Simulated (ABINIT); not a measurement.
# SnSe2 (P-3m1): a self-consistent loop beyond G0W0, cycle by cycle, part 3 of 3

Aim: iterate the self-energy on SnSe2 (P-3m1) and follow the gap from cycle to cycle.

ABINIT 10.8.3; LDA and many-body steps on it, plane waves. Known limits of the many-body steps: not at the basis limit; mesh may overstate the screening; no spin-orbit coupling; coarse k mesh.

So far. Step 8 (evGW0, cycle 4): Against the cycle before, the gap moves by −0.001 eV. Step 11 (evGW, cycle 1): Against G0W0 in ABINIT (3×3×2 mesh, 140 bands, screening to 106.1 eV, Godby-Needs plasmon pole), the gap moves by +0.153 eV.

## (13) Screening, 3×3×2 mesh, 140 bands, screening to 106.1 eV

This step: RPA screening on LDA from quasiparticle energies, plane waves, norm-conserving pseudopotentials.

Input file run.abi:

```
acell 3*1.0 Angstrom
rprim 
  3.810999999987 0.000000000003 0.000000000000
  -1.905499999996 3.300422813810 0.000000000000
  0.000000000000 0.000000000000 6.136000000000
ntypat 2
znucl 50 34
natom 3
typat 1 2 2
xred 
  0.000000000000 0.000000000000 0.000000000000
  0.333333333333 0.666666666667 0.249000000000
  0.666666666667 0.333333333333 0.751000000000
pp_dirpath "pseudos"
pseudos "Sn.upf, Se.upf"
ecut 48
ngkpt 3 3 2
nshiftk 1
shiftk 0 0 0
kptopt 1
chksymbreak 0
istwfk *1
occopt 1
irdwfk 1
optdriver 3
nband 140
ecuteps 3.9
inclvkb 2
awtr 1
symchi 1
irdqps 1
gwcalctyp 10
nqptdm 5
qptdm 
  0.3333333333 0.0000000000 0.0000000000
  0.3333333333 0.3333333333 0.0000000000
  0.0000000000 0.0000000000 0.5000000000
  0.3333333333 0.0000000000 0.5000000000
  0.3333333333 0.3333333333 0.5000000000
indata_prefix "in"
outdata_prefix "out"
tmpdata_prefix "tmp"
```

Input file mrgscr.stdin:

```
2
merged
q0_SCR
out_SCR
1
```

Launch:

```
OMP_NUM_THREADS=1 mpirun -n 4 abinit run.abi > log; mrgscr < mrgscr.stdin
```

Numbers of over 12 decimals in the logs are rounded to 6 here.

The program printed:

```text
.Version 10.8.3 of ABINIT. v10.8.2 released Aug 2026.

 Symmetries : space group P-3 m 1 (#164); Bravais hP (primitive hexag.)
[... echo of the input left out ...]
== DATASET  1 ==================================================================
-   mpi_nproc: 4, omp_nthreads: 1 (-1 if OMP is not activated)

--- !DatasetInfo
iteration_state: {dtset: 1, }
dimensions: {natom: 3, nkpt: 6, mband: 140, nsppol: 1, nspinor: 1, nspden: 1, mpw: 8305, }
cutoff_energies: {ecut:  48.0, pawecutdg:  -1.0, }
[...]
q-point number  1        q = ( 0.333333, 0.000000, 0.000000) [r.l.u.]
--------------------------------------------------------------------------------
[... chi0 elements left out ...]
  Average fulfillment of the sum rule on Im[epsilon] for q-point    2 :     41.61  [%]

--------------------------------------------------------------------------------
  q-point number  2        q = ( 0.333333, 0.333333, 0.000000) [r.l.u.]
--------------------------------------------------------------------------------
[... chi0 elements left out ...]
  Average fulfillment of the sum rule on Im[epsilon] for q-point    3 :     40.00  [%]

 [... 3 further q-points ...]
```

The job ended after 23 s (4 MPI ranks of Arm Neoverse V2, shared host; peak memory 1.1 GiB; 92 s of CPU time).

Numbers from this step:

- plasma frequency: 35.36 eV
- plane waves in the screening matrix: 197

This screening reads the quasiparticle levels of the cycle before.

## (14) evGW, cycle 2

This step: evGW on LDA, plane waves, norm-conserving pseudopotentials.

Edit run.abi of step 13 so:

```diff
@@ -24,12 +24,10 @@
 irdwfk 1
-optdriver 3
+optdriver 4
 nband 140
-ecuteps 3.9
-inclvkb 2
-awtr 1
-symchi 1
-irdqps 1
 gwcalctyp 10
-nqptdm 5
-qptdm 
+ecutsigx 48
+symsigma 1
+nkptgw 6
+kptgw 
+  0.0000000000 0.0000000000 0.0000000000
   0.3333333333 0.0000000000 0.0000000000
@@ -39,2 +37,13 @@
   0.3333333333 0.3333333333 0.5000000000
+bdgw 
+  30 39
+  30 39
+  30 39
+  30 39
+  30 39
+  30 39
+ecuteps 3.9
+irdscr 1
+ppmodel 1
+irdqps 1
 indata_prefix "in"
```

Launch:

```
OMP_NUM_THREADS=1 mpirun -n 4 abinit run.abi > log
```

The program printed:

```text
.Version 10.8.3 of ABINIT. v10.8.2 released Aug 2026.

 Symmetries : space group P-3 m 1 (#164); Bravais hP (primitive hexag.)
[... echo of the input left out ...]
== DATASET  1 ==================================================================
-   mpi_nproc: 4, omp_nthreads: 1 (-1 if OMP is not activated)

--- !DatasetInfo
iteration_state: {dtset: 1, }
dimensions: {natom: 3, nkpt: 6, mband: 140, nsppol: 1, nspinor: 1, nspden: 1, mpw: 8305, }
cutoff_energies: {ecut:  48.0, pawecutdg:  -1.0, }
[...]
.  kptgw no:  4; Maximum DeltaE = (  -0.003   0.000) for band index:  1
.  kptgw no:  5; Maximum DeltaE = (  -0.004  -0.001) for band index:  2
.  kptgw no:  6; Maximum DeltaE = (  -0.017   0.001) for band index: 10

== END DATASET(S) ==============================================================
================================================================================

 -outvars: echo values of variables after computation  --------
           etotal      0.0000000000E+00
            nband         140
             nkpt           6
          spgroup         164
 [... the other variables as echoed above ...]

 Calculation completed.
```

It took 42 s on 4 MPI ranks; peak memory 1.6 GiB.

This step gave:

* quasiparticle gap on the mesh: 1.698 eV
* gap of the density functional on the mesh: 0.8757 eV
* k of the valence top: 0, 0, 0
* k of the conduction bottom: 0, 0, 0
* least direct quasiparticle gap on the computed points: 1.698 eV

Against the cycle before, the gap moves by +0.002 eV.

## (15) Side by side

Times are wall times on 4 MPI ranks of Arm Neoverse V2, shared host, good to a factor of about two. A run's time includes the screening step that it read.

```tsv
run	mesh	bands	screening cutoff (eV)	DFT gap (eV)	gap on the mesh (eV)	direct (eV)	ε∞ used	time
G0W0	3×3×2	140	106.1	0.876	1.543	1.543	25.75	51 s
evGW0, cycle 1	3×3×2	140	106.1	0.876	1.697	1.697	25.75	87 s
evGW0, cycle 2	3×3×2	140	106.1	0.876	1.594	1.594	25.75	87 s
evGW0, cycle 3	3×3×2	140	106.1	0.876	1.606	1.606	25.75	87 s
evGW0, cycle 4	3×3×2	140	106.1	0.876	1.605	1.605	25.75	87 s
evGW, cycle 1	3×3×2	140	106.1	0.876	1.696	1.696	19.02	91 s
evGW, cycle 2	3×3×2	140	106.1	0.876	1.698	1.698	18.46	90 s
```

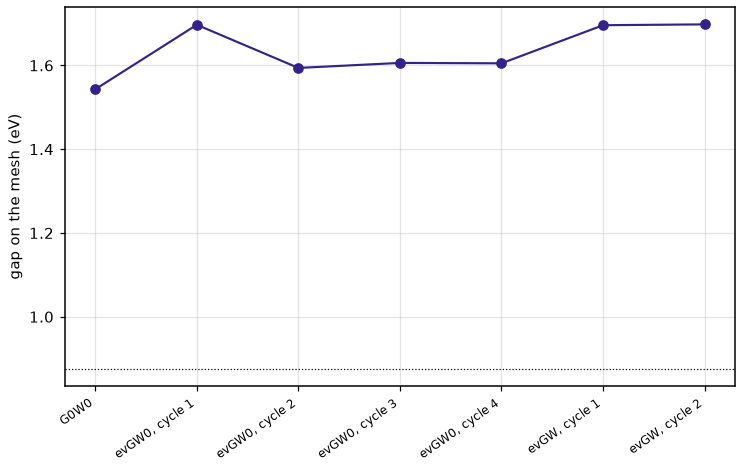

The gap through the cycles; the dotted line is the starting gap.

## (16) Outcome

```json
{"G0W0": "1.543 eV", "evGW0, cycle 1": "1.697 eV", "evGW0, cycle 2": "1.594 eV", "evGW0, cycle 3": "1.606 eV", "evGW0, cycle 4": "1.605 eV", "evGW, cycle 1": "1.696 eV", "evGW, cycle 2": "1.698 eV", "known limits": "not at the basis limit; mesh may overstate the screening; no spin-orbit coupling; coarse k mesh"}
```

Only the bands that the input lists are updated; the others, empty or deep, keep the functional's energies or take a rigid shift. The evGW loop starts from the last levels of evGW0, so its cycles and time come on top of those. evGW0 ends at 1.60 eV, +0.06 eV from G0W0, after 4 cycles that took 2.8 min beside the first screening; the last moved the gap by 0.001 eV. evGW ends at 1.70 eV, +0.16 eV from G0W0, after 2 cycles that took 3 min beside the first screening; the last moved the gap by 0.002 eV. The first cycle of evGW0 takes the full correction, without the factor Z, so it overshoots the one-shot value. Against experiment, by evGW, cycle 2: the gap of 1.70 eV lies +0.49 eV from the measured 1.21 ± 0.04 eV (electronic, 77.6 K, 2018); the gap of 1.70 eV lies +0.70 eV from the measured 1 eV (indirect, quoted 2018); the direct gap of 1.70 eV lies +0.49 eV from the measured 1.207 eV (exciton, 300 K, 2021). An exciton line or allowed optical edge lies below the quasiparticle gap by the binding energy; a forbidden edge can push the onset above it. These are gaps on the mesh, at modest bands and cutoff. The calculation has static nuclei and no excitons; a measured gap holds zero-point and thermal motion, which mostly lowers it. Bands and cutoff are finite, so the gap is not at the basis limit. The miss can reach some tenths of an eV and take either sign; the mesh is an error of its own. A denser mesh or path gives a starting gap of 0.60 eV: the GW mesh misses a band edge, so its gaps are not the fundamental one. The 3×3×2 mesh is coarse for this cell, which bears on the long-range parts of exchange and screening. For the LDA start: The RPA ε∞ on this mesh reaches over 25; with a narrow direct gap a coarse mesh can overstate it, and the correction is then too small. In the updated screening the q = 0 part is built from Kohn-Sham bands under a rigid shift, the other q from the quasiparticle levels. The many-body steps are scalar-relativistic: spin-orbit coupling is not in them.

[Paths, hosts, dates, memory and timing lines, banners, echoed tables and standing remarks are left out of the program output.]

[Logs are printed without paths, hosts, clocks, repeated set-up lines and the standing remarks that a program may print on its own settings, such as how far it seeks lower states.]

[Runs of the session that timed out or met a known fault of the program may be left out.]

[Hosts, paths, dates, database ids (printed as entryN), source tags and the programs' standing remarks are cut or masked in the printed files.]

[G0W0 gaps are taken among the corrected bands and points alone; a level outside them can change the order at an edge.]

[Where the unnamed code stands beside ABINIT at settings called matched, ABINIT's density can come from a denser mesh and the files from another edition; pairs whose starting gaps differed by over 0.03 eV were left out, so agreement reads better than it is.]
